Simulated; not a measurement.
# Magnetic state of CrClO from several starts, part 2 of 2

Aim: find out whether CrClO carries moments, and which collinear order costs least.

Plane-wave spin-polarised DFT; first run at PBE with U = 3.5 eV on Cr d; each input names its own settings.

So far, largest site moment (μB): step 2 (start 1: ferro ++) 2.49.

## (3) Start 2: antiferro +−

Level of this step: PBE with U = 3.5 eV on Cr d; plane-wave spin-polarised DFT, collinear, PAW, self-consistent single point; PAW set soft_1.

Opposed moments come next; the k mesh has the same density, so that energies compare.

To compare like with like, the orbital state of the lowest run so far is carried over.

Contents of input.yaml:

```yaml
crystal:
  lattice:
    - [3.19007562, 0.0, 0.0]
    - [0.0, 3.86656054, 0.0]
    - [0.0, 0.0, 7.95246044]
  atoms:
    - { symbol: Cr, position: [0.0, 0.0, 0.10604032], spin: 3.0 }
    - { symbol: Cr, position: [0.5, 0.5, 0.89395968], spin: -3.0 }
    - { symbol: Cl, position: [0.0, 0.5, 0.68142194] }
    - { symbol: Cl, position: [0.5, 0.0, 0.31857806] }
    - { symbol: O, position: [0.5, 0.0, 0.9478179] }
    - { symbol: O, position: [0.0, 0.5, 0.0521821] }
magnetization:
  spin_polarized: true
kpoints:
  mp_grid: { grid: [8, 6, 4] }
hamiltonian:
  xc: pbe
  hubbard:
    occupation_matrices:
      a0_more:
        matrix:
          - [0.8576, 0.0, 0.0, -0.2565, 0.0]
          - [0.0, 0.3845, 0.0, 0.0, 0.0]
          - [0.0, 0.0, 0.9817, 0.0, 0.0]
          - [-0.2565, 0.0, 0.0, 0.4833, 0.0]
          - [0.0, 0.0, 0.0, 0.0, 0.9876]
      a0_less:
        matrix:
          - [0.1046, 0.0, 0.0, 0.0581, 0.0]
          - [0.0, 0.2433, 0.0, 0.0, 0.0]
          - [0.0, 0.0, 0.0839, 0.0, 0.0]
          - [0.0581, 0.0, 0.0, 0.2007, 0.0]
          - [0.0, 0.0, 0.0, 0.0, 0.079]
      a1_more:
        matrix:
          - [0.8576, 0.0, 0.0, -0.2565, 0.0]
          - [0.0, 0.3845, 0.0, 0.0, 0.0]
          - [0.0, 0.0, 0.9817, 0.0, 0.0]
          - [-0.2565, 0.0, 0.0, 0.4833, 0.0]
          - [0.0, 0.0, 0.0, 0.0, 0.9876]
      a1_less:
        matrix:
          - [0.1046, 0.0, 0.0, 0.0581, 0.0]
          - [0.0, 0.2433, 0.0, 0.0, 0.0]
          - [0.0, 0.0, 0.0839, 0.0, 0.0]
          - [0.0581, 0.0, 0.0, 0.2007, 0.0]
          - [0.0, 0.0, 0.0, 0.0, 0.079]
    sites:
      - { site: 0, l: d, u_eff: 3.5, starting_ns: [{ spin: up, occupation_matrix: a0_more }, { spin: down, occupation_matrix: a0_less }] }
      - { site: 1, l: d, u_eff: 3.5, starting_ns: [{ spin: up, occupation_matrix: a1_less }, { spin: down, occupation_matrix: a1_more }] }
    projectors: ortho-atomic
  pseudopotentials: { kind: paw, paw: { folder: soft_1 } }
scf:
  occupations: { method: fermi_dirac, width: 0.05 }
  lower_state_search: "off"
checkpoint:
  write: ground.run
  compress: false
  write_wavefunctions: false
  write_every: 100000
```

Started as:

```bash
$ dft run input.yaml --threads 4 --pin off --max-ram 15360MiB --backend cpu --events-out ev --progress --plain --runs-dir out
```

Numbers of over 12 decimals in the logs are rounded to 6 here.

The program printed:

```text
[...]
Crystal: 6 atoms, lattice volume = 98.091 Å³
Basis set: ecut = 420 eV, 1949 PW (Γ)
Bands: 36, of which v1, the nominal top of the filled ones, is band 27 counted from 1 (26 counted from 0)
Symmetry: 4 space group operations
[...]
k-points: 60 of 192 (time reversal used)
[...]
Starting moments: Σ|m| = 6 μB on 2 of 6 sites
Starting magnetic order: antiferromagnet; an inversion exchanges its spin sublattices: spin-degenerate at every k-point
[...]
SCF iter   1: F=—  HF=-10051.223183 eV  |F-HF|=—  |Δ(HF+E_count)|=         —  Δρ=4.73e-2 (↑4.73e-2 ↓4.73e-2)  dr2=2.17e1  dr2_m=5.11e-1  M=0.000 μB ∫|m|=6.855 μB  β_m=1.00  ethr=3.10e-3  ⟨swp⟩=6.9  Hψ=18709  notcnv=0  defer=9
[...]
SCF iter   2: F=—  HF=-10050.646317 eV  |F-HF|=—  |Δ(HF+E_count)|=   5.77e-1  Δρ=2.33e-2 (↑2.33e-2 ↓2.33e-2)  dr2=6.94e0  dr2_m=4.70e-2  M=0.000 μB ∫|m|=6.742 μB  β_m=0.30  ethr=3.10e-3  ⟨swp⟩=3.6  Hψ=9612  notcnv=0  defer=232
[...]
spin=Collinear: Resta preconditioning applied to the charge; magnetization (m = ρ↑ − ρ↓) channel mixes plain (no charge-response kernel on spin).
SCF iter   3: F=—  HF=-10050.111061 eV  |F-HF|=—  |Δ(HF+E_count)|=   5.35e-1  Δρ=1.38e-2 (↑1.38e-2 ↓1.38e-2)  dr2=2.21e0  dr2_m=3.02e-2  M=0.000 μB ∫|m|=6.672 μB  β_m=0.30  ethr=3.10e-3  ⟨swp⟩=3.1  Hψ=8157  notcnv=0  defer=236
[...]
SCF iter  15: F=-10049.876552 eV  HF=-10049.876552 eV  |F-HF|=7.65e-8  |Δ(HF+E_count)|=   3.43e-8  Δρ=7.29e-6 (↑3.11e-6 ↓7.29e-6)  dr2=8.51e-8  dr2_m=7.17e-9  M=0.000 μB ∫|m|=6.424 μB  ethr=1.85e-10  ⟨swp⟩=1.8  Hψ=11664  notcnv=0
SCF 1 converged in 15 iterations: F = -10049.876552 eV  dr2 = 8.51e-8
[...]
SCF converged after 15 iterations
Magnetization: 0.0000 μB (27.0000 up, 27.0000 down)
Absolute magnetization: 6.4367 μB (∫|ρ↑−ρ↓|, with the PAW one-centre terms)
[...]
Per-site moments (μB) at R_I (Å): [(2.460235, 0.816814), (-2.460216, 0.816814), (0.029275, 0.958645), (-0.029278, 0.958645), (-0.015377, 0.816814), (0.015369, 0.816814)]
Free energy (F): -10049.876552 eV
[...]
Internal energy: -10049.876552 eV  (E = F + TS)
E sigma→0 (E₀):  -10049.876552 eV
Fermi energy:    6.795675 eV
[...]
--- Specified on-site occupations, and those of the state reported ---
  electrons in the specified blocks: 8.8124 specified, 8.8112 found
  site 1 (l=d) ↓: largest change of an orbital's occupation 0.0190; electrons 3.6947 specified, 3.6767 found; spectral distance 0.0191
  site 0 (l=d) ↑: largest change of an orbital's occupation 0.0190; electrons 3.6947 specified, 3.6768 found; spectral distance 0.0190
[...]
Occupation matrices written to <dir>
```

Run time: 13 s. Hardware: 4 threads of Intel Xeon Platinum 8375C at 2.90GHz (Ice Lake), shared host; peak memory 0.67 GiB; 48 s of CPU time.

Site moment by atom:

| atom | site moment (μB) |
| --- | --- |
| Cr1 | 2.46 |
| Cr2 | -2.46 |
| Cl3 | 0.03 |
| Cl4 | -0.03 |
| O5 | -0.02 |
| O6 | 0.02 |

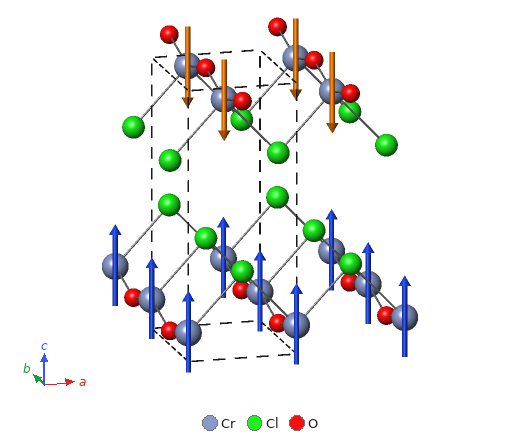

Site moment as arrows, the longest 2.46 μB. Up and down stand for the sign. Arrows give size and sign along the axis of quantisation, drawn up and down the page. The two directions have two colours. 2×2×1 cells are drawn. Some periodic images of atoms are drawn too.

The run ends antiferromagnetic, with moments up to 2.46 μB, 5.39 meV an atom above the first run in free energy.

## (4) Run 3 (antiferro q=(1/2,0,0) +−+−)

Wavevectors q are in fractions of the reciprocal vectors of the first cell as typed.

To compare like with like, the orbital state of the lowest run so far is carried over.

This order needs a doubled cell of 12 atoms.

input.yaml: that of step 3 with these lines changed.

```diff
@@ -2,3 +2,3 @@
   lattice:
-    - [3.19007562, 0.0, 0.0]
+    - [6.38015124, 0.0, 0.0]
     - [0.0, 3.86656054, 0.0]
@@ -7,7 +7,13 @@
     - { symbol: Cr, position: [0.0, 0.0, 0.10604032], spin: 3.0 }
-    - { symbol: Cr, position: [0.5, 0.5, 0.89395968], spin: -3.0 }
+    - { symbol: Cr, position: [0.5, 0.0, 0.10604032], spin: -3.0 }
+    - { symbol: Cr, position: [0.25, 0.5, 0.89395968], spin: 3.0 }
+    - { symbol: Cr, position: [0.75, 0.5, 0.89395968], spin: -3.0 }
     - { symbol: Cl, position: [0.0, 0.5, 0.68142194] }
-    - { symbol: Cl, position: [0.5, 0.0, 0.31857806] }
-    - { symbol: O, position: [0.5, 0.0, 0.9478179] }
+    - { symbol: Cl, position: [0.5, 0.5, 0.68142194] }
+    - { symbol: Cl, position: [0.25, 0.0, 0.31857806] }
+    - { symbol: Cl, position: [0.75, 0.0, 0.31857806] }
+    - { symbol: O, position: [0.25, 0.0, 0.9478179] }
+    - { symbol: O, position: [0.75, 0.0, 0.9478179] }
     - { symbol: O, position: [0.0, 0.5, 0.0521821] }
+    - { symbol: O, position: [0.5, 0.5, 0.0521821] }
 magnetization:
@@ -15,3 +21,3 @@
 kpoints:
-  mp_grid: { grid: [8, 6, 4] }
+  mp_grid: { grid: [4, 6, 4] }
 hamiltonian:
@@ -50,3 +56,5 @@
       - { site: 0, l: d, u_eff: 3.5, starting_ns: [{ spin: up, occupation_matrix: a0_more }, { spin: down, occupation_matrix: a0_less }] }
-      - { site: 1, l: d, u_eff: 3.5, starting_ns: [{ spin: up, occupation_matrix: a1_less }, { spin: down, occupation_matrix: a1_more }] }
+      - { site: 1, l: d, u_eff: 3.5, starting_ns: [{ spin: up, occupation_matrix: a0_less }, { spin: down, occupation_matrix: a0_more }] }
+      - { site: 2, l: d, u_eff: 3.5, starting_ns: [{ spin: up, occupation_matrix: a1_more }, { spin: down, occupation_matrix: a1_less }] }
+      - { site: 3, l: d, u_eff: 3.5, starting_ns: [{ spin: up, occupation_matrix: a1_less }, { spin: down, occupation_matrix: a1_more }] }
     projectors: ortho-atomic
```

The program printed:

```text
[...]
Crystal: 12 atoms, lattice volume = 196.181 Å³
Basis set: ecut = 420 eV, 3859 PW (Γ)
Bands: 72, of which v1, the nominal top of the filled ones, is band 54 counted from 1 (53 counted from 0)
Symmetry: 4 space group operations
[...]
k-points: 40 of 96
[...]
Starting moments: Σ|m| = 12 μB on 4 of 12 sites
[...]
Free energy (F): -20099.766956 eV
[...]
Internal energy: -20099.766956 eV  (E = F + TS)
E sigma→0 (E₀):  -20099.766956 eV
Fermi energy:    6.703544 eV
[...]
--- Specified on-site occupations, and those of the state reported ---
  electrons in the specified blocks: 17.6248 specified, 17.6275 found
[...]
Occupation matrices written to <dir>
[key lines of the parts left out:]
SCF converged after 20 iterations
Magnetization: -0.0000 μB (54.0000 up, 54.0000 down)
```

Elapsed: 45 s, on 4 threads; peak memory 1.4 GiB; 2.7 min of CPU time.

Site moment by atom:

| atom | site moment (μB) |
| --- | --- |
| Cr1 | 2.46 |
| Cr2 | -2.46 |
| Cr3 | 2.46 |
| Cr4 | -2.46 |
| Cl5 | 0.00 |
| Cl6 | 0.00 |
| Cl7 | 0.00 |
| Cl8 | 0.00 |
| O9 | -0.02 |
| O10 | 0.02 |
| O11 | -0.02 |
| O12 | 0.02 |

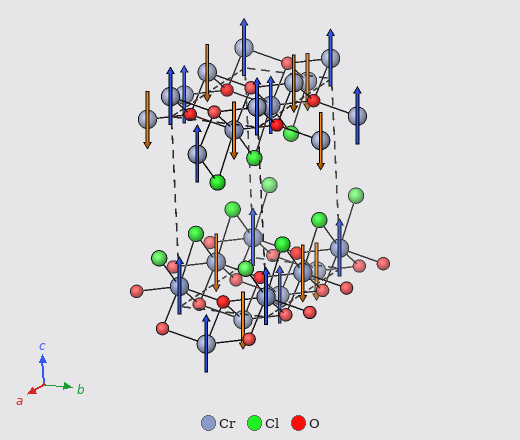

Site moment as arrows, the longest 2.46 μB. Up and down stand for the sign. Arrows give size and sign along the axis of quantisation, drawn up and down the page. The two directions have two colours. Some periodic images of atoms are drawn too.

The run ends antiferromagnetic, with moments up to 2.46 μB, 4.24 meV an atom above the first run in free energy.

## (5) Order 4, typed as antiferro q=(0,1/2,0) +−+−

A self-consistent run from these starting moments shows which magnetic state they lead to.

The shells start from the occupation matrices of the lowest run so far, in the hope that the orders share one orbital state.

This order needs a doubled cell of 12 atoms.

This run holds the same structure in another cell (a 6.380 → 3.190 Å, b 3.867 → 7.733 Å).

input.yaml, the sections that differ from step 4:

```yaml
crystal:
  lattice:
    - [3.19007562, 0.0, 0.0]
    - [0.0, 7.73312108, 0.0]
    - [0.0, 0.0, 7.95246044]
  atoms:
    - { symbol: Cr, position: [0.0, 0.0, 0.10604032], spin: 3.0 }
    - { symbol: Cr, position: [0.0, 0.5, 0.10604032], spin: -3.0 }
    - { symbol: Cr, position: [0.5, 0.25, 0.89395968], spin: 3.0 }
    - { symbol: Cr, position: [0.5, 0.75, 0.89395968], spin: -3.0 }
    - { symbol: Cl, position: [0.0, 0.25, 0.68142194] }
    - { symbol: Cl, position: [0.0, 0.75, 0.68142194] }
    - { symbol: Cl, position: [0.5, 0.0, 0.31857806] }
    - { symbol: Cl, position: [0.5, 0.5, 0.31857806] }
    - { symbol: O, position: [0.5, 0.0, 0.9478179] }
    - { symbol: O, position: [0.5, 0.5, 0.9478179] }
    - { symbol: O, position: [0.0, 0.25, 0.0521821] }
    - { symbol: O, position: [0.0, 0.75, 0.0521821] }
kpoints:
  mp_grid: { grid: [8, 3, 4] }
# magnetization, hamiltonian, scf, checkpoint: as in step 4
```

The program printed:

```text
[...]
Crystal: 12 atoms, lattice volume = 196.181 Å³
Basis set: ecut = 420 eV, 3849 PW (Γ)
Bands: 72, of which v1, the nominal top of the filled ones, is band 54 counted from 1 (53 counted from 0)
Symmetry: 4 space group operations
[...]
k-points: 35 of 96
[...]
Starting moments: Σ|m| = 12 μB on 4 of 12 sites
[...]
Free energy (F): -20099.694872 eV
[...]
Internal energy: -20099.694872 eV  (E = F + TS)
E sigma→0 (E₀):  -20099.694872 eV
Fermi energy:    6.753321 eV
[...]
--- Specified on-site occupations, and those of the state reported ---
  electrons in the specified blocks: 17.6248 specified, 17.6143 found
[...]
Occupation matrices written to <dir>
[key lines of the parts left out:]
SCF converged after 15 iterations
Magnetization: 0.0000 μB (54.0000 up, 54.0000 down)
```

Elapsed: 13 s, on 4 threads; peak memory 1.2 GiB; 48 s of CPU time.

The run ends antiferromagnetic, with moments up to 2.45 μB, 10.2 meV an atom above the first run in free energy.

## (6) Ranking

Lowest of the starts tried; no proof of the ground state. Ranking, by row:

| typed order | final state | order kept | energy over the lowest (meV an atom) | energy (meV a magnetic atom) | largest moment (μB) | net moment (μB a cell) | atoms |
| --- | --- | --- | --- | --- | --- | --- | --- |
| ferro ++ | ferromagnetic | yes | 0 | 0 | 2.489 | 6 | 6 |
| antiferro q=(1/2,0,0) +-+- | antiferromagnetic | yes | 4.24 | 12.72 | 2.464 | 0 | 12 |
| antiferro +- | antiferromagnetic | yes | 5.394 | 16.18 | 2.46 | 0 | 6 |
| antiferro q=(0,1/2,0) +-+- | antiferromagnetic | yes | 10.25 | 30.74 | 2.451 | 0 | 12 |

## (7) Do the couplings give these energies?

Couplings from a run on the lowest state (constrained moments), the nearest shells, then any above a tenth of the largest J:

| pair | distance (Å) | mean J (meV) | range within the shell (meV) |
| --- | --- | --- | --- |
| Cr–Cr | 3.02 | 2.61 | 0 |
| Cr–Cr | 3.19 | 1.54 | 0 |
| Cr–Cr | 3.87 | 6.02 | 0 |
| Cr–Cr | 5.01 | 0.0285 | 0 |
| Cr–Cr | 5.43 | 0.00225 | 0 |
| Cr–Cr | 6.25 | 0.0433 | 0 |
| Cr–Cr | 6.38 | -0.257 | 0 |
| Cr–Cr | 6.75 | 0.00984 | 0 |

With E = −Σ J e·e over ordered pairs, summed pair by pair out to 11.63 Å, the orders cost (meV a magnetic atom):

| typed order | self-consistent | from the couplings |
| --- | --- | --- |
| ferro ++ | 0.0 | 0.0 |
| antiferro q=(1/2,0,0) +-+- | 12.7 | 17.1 |
| antiferro +- | 16.2 | 21.4 |
| antiferro q=(0,1/2,0) +-+- | 30.7 | 35.0 |

## (8) Outcome

- lowest state found: ferromagnetic (typed ferro ++)
- largest site moment in that state: 2.49 μB
- net moment a cell in that state: 6 μB
- next state: antiferromagnetic, 12.7 meV a magnetic atom higher

In words: Of the runs that finished, the ferromagnetic state from the start «ferro ++» lies lowest, with moments up to 2.49 μB, 13 meV a magnetic atom below the next, an antiferromagnetic state. The moments on Cr change by no more than 2 % between the orders, so they keep their size. The couplings rank the orders as the self-consistent runs do; the largest miss is 5.24 meV, on an order at 16.2 meV.

What this leaves open: Only 4 distinct end states were reached, which is no proof of the ground state: further patterns and wavevectors are not in the ranking. The cell is a computed entry of a database, at its computed volume; whether it is the phase that this substance takes at low temperature was not checked, so the results belong to this structure alone.

[Logs and program files are shortened in this print: banners, set-up blocks, solver, clock and traceback lines can be left out without a mark of their own.]

[Logs are printed without paths, hosts, clocks, repeated set-up lines and the standing remarks that a program may print on its own settings, such as how far it seeks lower states.]

[Hosts, paths, dates, database ids (printed as entryN), source tags and the programs' standing remarks are cut or masked in the printed files.]

[Where a cell is said to come from a database of computed structures, the database is the Materials Project.]
